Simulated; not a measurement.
# C2H7BGaNS: one molecule under many settings

Aim: run C2H7BGaNS under a spread of inputs, and see what each costs and gives.

Program: an electronic-structure code, Gaussian basis. Level of theory: the settings change from run to run. These are calculated values, not measurements.

### 1 The molecule

The structure was relaxed beforehand with PBE0-D4 in a triple-zeta def2 set.

SMILES `BC(S)/C=[N]\[GaH2]`, 13 atoms, charge 0, spin multiplicity 1.

Atoms are counted from 1 here; the program's logs count them from 0.

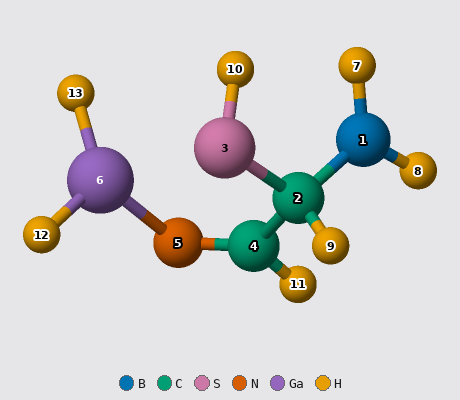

The geometry (boron blue, carbon teal, sulfur pink, nitrogen orange, gallium purple, hydrogen amber); atoms are numbered from 1 in the order of the file.

As a file:

```
B     0.4076   -1.7141   -0.9987
C    -0.2508   -0.9663    0.1909
S     0.8912   -0.1842    1.3526
C    -1.2496    0.0730   -0.4273
N    -1.1924    1.3049   -0.3047
Ga    0.1256    2.1827    0.7516
H     1.5736   -1.6106   -1.2400
H    -0.2959   -2.3562   -1.7198
H    -0.8711   -1.6639    0.7666
H     1.9793   -0.1792    0.5668
H    -2.0402   -0.4334   -0.9993
H    -0.4194    2.7654    2.0984
H     1.3421    2.7818   -0.0371
```

### 2 wB97M-V/def2-mTZVP

This run has coordinates scaled by 1.12.

Contents of in.yaml:

```yaml
crystal:
  periodic: [false, false, false]
  atoms:
    - {symbol: B, position_ang: [0.456521, -1.919793, -1.118547]}
    - {symbol: C, position_ang: [-0.280916, -1.082237, 0.213859]}
    - {symbol: S, position_ang: [0.998112, -0.206333, 1.514939]}
    - {symbol: C, position_ang: [-1.399517, 0.081812, -0.478578]}
    - {symbol: N, position_ang: [-1.335457, 1.461512, -0.341285]}
    - {symbol: Ga, position_ang: [0.140651, 2.444622, 0.841826]}
    - {symbol: H, position_ang: [1.762460, -1.803855, -1.388830]}
    - {symbol: H, position_ang: [-0.331383, -2.638902, -1.926144]}
    - {symbol: H, position_ang: [-0.975657, -1.863527, 0.858624]}
    - {symbol: H, position_ang: [2.216871, -0.200664, 0.634798]}
    - {symbol: H, position_ang: [-2.285075, -0.485459, -1.119219]}
    - {symbol: H, position_ang: [-0.469693, 3.097231, 2.350157]}
    - {symbol: H, position_ang: [1.503104, 3.115614, -0.041590]}
basis:
  gaussian: {orbitals: def2-mTZVP}
hamiltonian: {xc: {name: wB97M-V}}
output: {forces: true}
```

Command:

```console
dft run in.yaml --threads 2 --pin off --events-out ev --progress --plain --max-ram 22528MiB --backend cpu
```

The program printed, shortened:

```text
Functional definition: wB97M-V
  name "wB97M-V"
  cite "Mardirossian & Head-Gordon, J. Chem. Phys. 144, 214110 (2016) doi:10.1063/1.4952647"
  cite "Becke, J. Chem. Phys. 107, 8554 (1997) doi:10.1063/1.475007"
  cite "Vydrov & Van Voorhis, J. Chem. Phys. 133, 244103 (2010) doi:10.1063/1.3521275"
  # Of w^i u^j: cxij and so on, Table III.
[...]
  gx(w, u) = 1 - cx + cx01*u + cx10*w
  gss(w, u) = css00 + css04*u^4 + css10*w + css20*w^2 + css43*w^4*u^3
  gos(w, u) = cos00 + cos10*w + (cos20 + cos21*u)*w^2 + (cos60 + cos61*u)*w^6
[...]
      + integral(e_c_pw_mod_opposite_spin*gos(b97_w_opposite, b97_u_opposite)) + vv10(b, c)
1457 factors; integrals over basis functions are off by at most 1.0e-3 eV
407 factors; integrals over basis functions are off by at most 8.5e-6 eV
[...]
mean field -67558.80987731 eV, -2482.7404699851 hartree, gradient 1.7e-5 eV, S^2 0.000000; 0 other end points of the search recorded, 0 dependent functions left out
[...]
reference -67558.80994271 eV, -2482.7404723883 hartree; 39, 39 occupied and 116, 116 virtual orbitals, 1457 factors
Total energy: -67558.80994271 eV, -2482.7404723883 hartree
Atom 0 at     0.456521    -1.919793    -1.118547 Å, force    -0.203385     0.460975     0.298620 eV/Å
Atom 1 at    -0.280916    -1.082237     0.213859 Å, force    -0.916258    -0.618977    -0.667283 eV/Å
Atom 2 at     0.998112    -0.206333     1.514939 Å, force     0.359760    -0.558991    -3.263579 eV/Å
Atom 3 at    -1.399517     0.081812    -0.478578 Å, force     0.524538     4.374771     0.702904 eV/Å
Atom 4 at    -1.335457     1.461512    -0.341285 Å, force     0.754052    -6.625640     0.155638 eV/Å
Atom 5 at     0.140651     2.444622     0.841826 Å, force    -0.527589    -0.262901    -0.408274 eV/Å
Atom 6 at     1.762460    -1.803855    -1.388830 Å, force    -2.567725    -0.209772     0.595359 eV/Å
Atom 7 at    -0.331383    -2.638902    -1.926144 Å, force     1.505858     1.433801     1.652659 eV/Å
Atom 8 at    -0.975657    -1.863527     0.858624 Å, force     1.881054     2.078655    -1.490207 eV/Å
Atom 9 at     2.216871    -0.200664     0.634798 Å, force    -2.302990    -0.047932     1.482758 eV/Å
Atom 10 at    -2.285075    -0.485459    -1.119219 Å, force     2.325372     1.593797     1.670114 eV/Å
Atom 11 at    -0.469693     3.097231     2.350157 Å, force     0.689426    -0.800693    -1.711009 eV/Å
Atom 12 at     1.503104     3.115614    -0.041590 Å, force    -1.522113    -0.817093     0.982301 eV/Å
Dipole moment:     0.308875    -0.692512     0.003074 e Å
```

It took 19 s on 2 threads of AMD EPYC 7R13, shared host.

Largest force 6.670 eV/Å, dipole 3.64 D.

### 3 BHLYP/def2-TZVP

Options: coordinates scaled by 0.96, D4 dispersion.

Contents of in.yaml:

```yaml
crystal:
  periodic: [false, false, false]
  atoms:
    - {symbol: B, position_ang: [0.391303, -1.645537, -0.958754]}
    - {symbol: C, position_ang: [-0.240785, -0.927632, 0.183308]}
    - {symbol: S, position_ang: [0.855525, -0.176857, 1.298519]}
    - {symbol: C, position_ang: [-1.199586, 0.070125, -0.410210]}
    - {symbol: N, position_ang: [-1.144677, 1.252724, -0.292530]}
    - {symbol: Ga, position_ang: [0.120558, 2.095390, 0.721566]}
    - {symbol: H, position_ang: [1.510680, -1.546161, -1.190426]}
    - {symbol: H, position_ang: [-0.284043, -2.261916, -1.650981]}
    - {symbol: H, position_ang: [-0.836277, -1.597309, 0.735964]}
    - {symbol: H, position_ang: [1.900175, -0.171998, 0.544113]}
    - {symbol: H, position_ang: [-1.958636, -0.416108, -0.959330]}
    - {symbol: H, position_ang: [-0.402594, 2.654770, 2.014421]}
    - {symbol: H, position_ang: [1.288375, 2.670526, -0.035648]}
basis:
  gaussian: {orbitals: def2-TZVP}
hamiltonian: {xc: {name: BHLYP}, dispersion: d4}
output: {forces: true}
```

Launched as before.

The program printed, shortened:

```text
Functional definition: BHLYP
  name "BHLYP"
  cite "Becke, J. Chem. Phys. 98, 1372 (1993) doi:10.1063/1.464304"
  cite "Becke, Phys. Rev. A 38, 3098 (1988) doi:10.1103/PhysRevA.38.3098"
  cite "Lee, Yang & Parr, Phys. Rev. B 37, 785 (1988) doi:10.1103/PhysRevB.37.785"
[...]
1875 factors; their error is unknown
[...]
mean field -67564.70475439 eV, -2482.9571027221 hartree, gradient 1.8e-5 eV, S^2 0.000000; 0 other end points of the search recorded, 0 dependent functions left out
[...]
reference -67564.70496597 eV, -2482.9571104976 hartree; 39, 39 occupied and 212, 212 virtual orbitals, 1875 factors
Total energy: -67565.24875806 eV, -2482.9770944880 hartree
Atom 0 at     0.391303    -1.645537    -0.958754 Å, force     0.333755    -0.541696    -0.695582 eV/Å
Atom 1 at    -0.240785    -0.927632     0.183308 Å, force    -0.108701    -0.034701     0.489172 eV/Å
[...]
Atom 3 at    -1.199586     0.070125    -0.410210 Å, force    -0.539351    -2.442548    -0.553162 eV/Å
Atom 4 at    -1.144677     1.252724    -0.292530 Å, force    -0.681150     3.385262    -0.341145 eV/Å
Atom 5 at     0.120558     2.095390     0.721566 Å, force     0.387348     0.647929     0.374529 eV/Å
Atom 6 at     1.510680    -1.546161    -1.190426 Å, force     0.991006     0.056554    -0.250173 eV/Å
Atom 7 at    -0.284043    -2.261916    -1.650981 Å, force    -0.559810    -0.567652    -0.648234 eV/Å
Atom 8 at    -0.836277    -1.597309     0.735964 Å, force    -0.785839    -0.920486     0.620978 eV/Å
Atom 9 at     1.900175    -0.171998     0.544113 Å, force     1.149825     0.029856    -0.627657 eV/Å
Atom 10 at    -1.958636    -0.416108    -0.959330 Å, force    -1.031173    -0.670598    -0.731661 eV/Å
Atom 11 at    -0.402594     2.654770     2.014421 Å, force    -0.326346     0.429882     0.872209 eV/Å
Atom 12 at     1.288375     2.670526    -0.035648 Å, force     0.786353     0.410839    -0.476640 eV/Å
Dipole moment:     0.233108    -0.801654     0.018182 e Å
```

Wall time 14 s (2 threads of AMD EPYC 7R13, shared host); peak memory 1 GiB.

Largest force 3.470 eV/Å, dipole 4.01 D.

### 4 LC-wPBE/ANO-RCC-VTZP

This run has high accuracy.

Contents of in.yaml:

```yaml
crystal:
  periodic: [false, false, false]
  atoms:
    - {symbol: B, position_ang: [0.407608, -1.714101, -0.998702]}
    - {symbol: C, position_ang: [-0.250817, -0.966283, 0.190945]}
    - {symbol: S, position_ang: [0.891172, -0.184226, 1.352624]}
    - {symbol: C, position_ang: [-1.249569, 0.073047, -0.427302]}
    - {symbol: N, position_ang: [-1.192372, 1.304921, -0.304719]}
    - {symbol: Ga, position_ang: [0.125581, 2.182698, 0.751631]}
    - {symbol: H, position_ang: [1.573625, -1.610584, -1.240027]}
    - {symbol: H, position_ang: [-0.295878, -2.356162, -1.719772]}
    - {symbol: H, position_ang: [-0.871122, -1.663863, 0.766629]}
    - {symbol: H, position_ang: [1.979349, -0.179164, 0.566784]}
    - {symbol: H, position_ang: [-2.040245, -0.433446, -0.999302]}
    - {symbol: H, position_ang: [-0.419369, 2.765385, 2.098355]}
    - {symbol: H, position_ang: [1.342057, 2.781798, -0.037134]}
basis:
  gaussian: {orbitals: ANO-RCC-VTZP}
hamiltonian: {xc: {name: LC-wPBE}}
accuracy: high
output: {forces: true}
```

Command:

```console
dft run in.yaml --threads 2 --pin off --events-out ev --progress --plain --max-ram 22528MiB --backend cuda --devices 0, --max-vram 18GiB
```

The program printed, shortened:

```text
Functional definition: LC-wPBE
  name "LC-wPBE"
  cite "Vydrov & Scuseria, J. Chem. Phys. 125, 234109 (2006) doi:10.1063/1.2409292"
  cite "Heyd & Scuseria, J. Chem. Phys. 120, 7274 (2004) doi:10.1063/1.1668634"
  cite "Ernzerhof & Perdew, J. Chem. Phys. 109, 3313 (1998) doi:10.1063/1.476928"
  cite "Perdew, Burke & Ernzerhof, Phys. Rev. Lett. 77, 3865 (1996) doi:10.1103/PhysRevLett.77.3865"
  parent pbe
[...]
5685 factors; integrals over basis functions are off by at most 4.1e-9 eV
1182 factors; integrals over basis functions are off by at most 1.8e-9 eV
[...]
mean field -68106.42323079 eV, -2502.8648895400 hartree, gradient 6.8e-8 eV, S^2 0.000000; 0 other end points of the search recorded, 0 dependent functions left out
[...]
reference -68106.42323079 eV, -2502.8648895400 hartree; 39, 39 occupied and 256, 256 virtual orbitals, 5685 factors
[...]
Atom 3 at    -1.249569     0.073047    -0.427302 Å, force     0.144238    -0.035938     0.084549 eV/Å
Atom 4 at    -1.192372     1.304921    -0.304719 Å, force     0.248375    -0.013725     0.182841 eV/Å
Atom 5 at     0.125581     2.182698     0.751631 Å, force    -0.125416     0.095247    -0.066161 eV/Å
Atom 6 at     1.573625    -1.610584    -1.240027 Å, force    -0.055675    -0.032448     0.017105 eV/Å
Atom 7 at    -0.295878    -2.356162    -1.719772 Å, force     0.046636     0.024835     0.040009 eV/Å
Atom 8 at    -0.871122    -1.663863     0.766629 Å, force     0.077839     0.055719    -0.075723 eV/Å
Atom 9 at     1.979349    -0.179164     0.566784 Å, force    -0.133008     0.001407     0.106091 eV/Å
Atom 10 at    -2.040245    -0.433446    -0.999302 Å, force     0.051068     0.080221     0.029162 eV/Å
Atom 11 at    -0.419369     2.765385     2.098355 Å, force     0.174194    -0.181203    -0.371977 eV/Å
Atom 12 at     1.342057     2.781798    -0.037134 Å, force    -0.327313    -0.193634     0.232608 eV/Å
Dipole moment:     0.260916    -0.780286     0.019381 e Å
```

It took 99 s on 1 × H100 (card shared with other runs) with 2 threads of AMD EPYC 7R13, shared host; peak host memory 1.9 GiB.

Largest force 0.449 eV/Å, dipole 3.95 D.

### 5 wPBEh/def2-SVPD

Options: charge +1, multiplicity 2, high accuracy.

Edit in.yaml of step 4 so:

```diff
@@ -17,4 +17,6 @@
 basis:
-  gaussian: {orbitals: ANO-RCC-VTZP}
-hamiltonian: {xc: {name: LC-wPBE}}
+  gaussian: {orbitals: def2-SVPD}
+total_charge: 1
+magnetization: {spin_polarized: true, initial_magnetization: 1}
+hamiltonian: {xc: {name: wPBEh}}
 accuracy: high
```

Command:

```console
dft run in.yaml --threads 2 --pin off --events-out ev --progress --plain --max-ram 22528MiB --backend cpu
```

The program printed, shortened:

```text
Functional definition: wPBEh
  name "wPBEh"
  cite "Heyd, Scuseria & Ernzerhof, J. Chem. Phys. 118, 8207 (2003) doi:10.1063/1.1564060"
  cite "Krukau, Vydrov, Izmaylov & Scuseria, J. Chem. Phys. 125, 224106 (2006) doi:10.1063/1.2404663"
  cite "Heyd & Scuseria, J. Chem. Phys. 120, 7274 (2004) doi:10.1063/1.1668634"
  cite "Ernzerhof & Perdew, J. Chem. Phys. 109, 3313 (1998) doi:10.1063/1.476928"
  cite "Perdew, Burke & Ernzerhof, Phys. Rev. Lett. 77, 3865 (1996) doi:10.1103/PhysRevLett.77.3865"
  parent pbe
[...]
4078 factors; integrals over basis functions are off by at most 4.6e-9 eV
196 factors; integrals over basis functions are off by at most 1.1e-9 eV
[...]
mean field -67530.08752388 eV, -2481.6849429654 hartree, gradient 9.7e-8 eV, S^2 0.761358; 1 other end points of the search recorded, 0 dependent functions left out
[...]
Atom 3 at    -1.249569     0.073047    -0.427302 Å, force    -0.104015    -1.330413    -0.020122 eV/Å
Atom 4 at    -1.192372     1.304921    -0.304719 Å, force    -0.296588    -1.357685    -0.490342 eV/Å
Atom 5 at     0.125581     2.182698     0.751631 Å, force     1.641920     1.929751     1.585607 eV/Å
Atom 6 at     1.573625    -1.610584    -1.240027 Å, force     0.134462    -0.010441     0.111158 eV/Å
Atom 7 at    -0.295878    -2.356162    -1.719772 Å, force    -0.134985    -0.045577    -0.070151 eV/Å
Atom 8 at    -0.871122    -1.663863     0.766629 Å, force    -0.270328    -0.212143     0.040132 eV/Å
Atom 9 at     1.979349    -0.179164     0.566784 Å, force     0.266848    -0.030622    -0.201500 eV/Å
Atom 10 at    -2.040245    -0.433446    -0.999302 Å, force    -0.369961     0.213891    -0.209123 eV/Å
Atom 11 at    -0.419369     2.765385     2.098355 Å, force    -0.197192    -0.276422    -0.242909 eV/Å
Atom 12 at     1.342057     2.781798    -0.037134 Å, force    -0.276761    -0.306392    -0.202781 eV/Å
Dipole moment:    -0.275867    -0.932831    -0.429297 e Å
```

Run time: 72 s. Hardware: 2 threads of AMD EPYC 7R13, shared host; peak memory 2 GiB.

Largest force 2.989 eV/Å, ⟨S²⟩ 0.761.

[end of part 1 of 2]
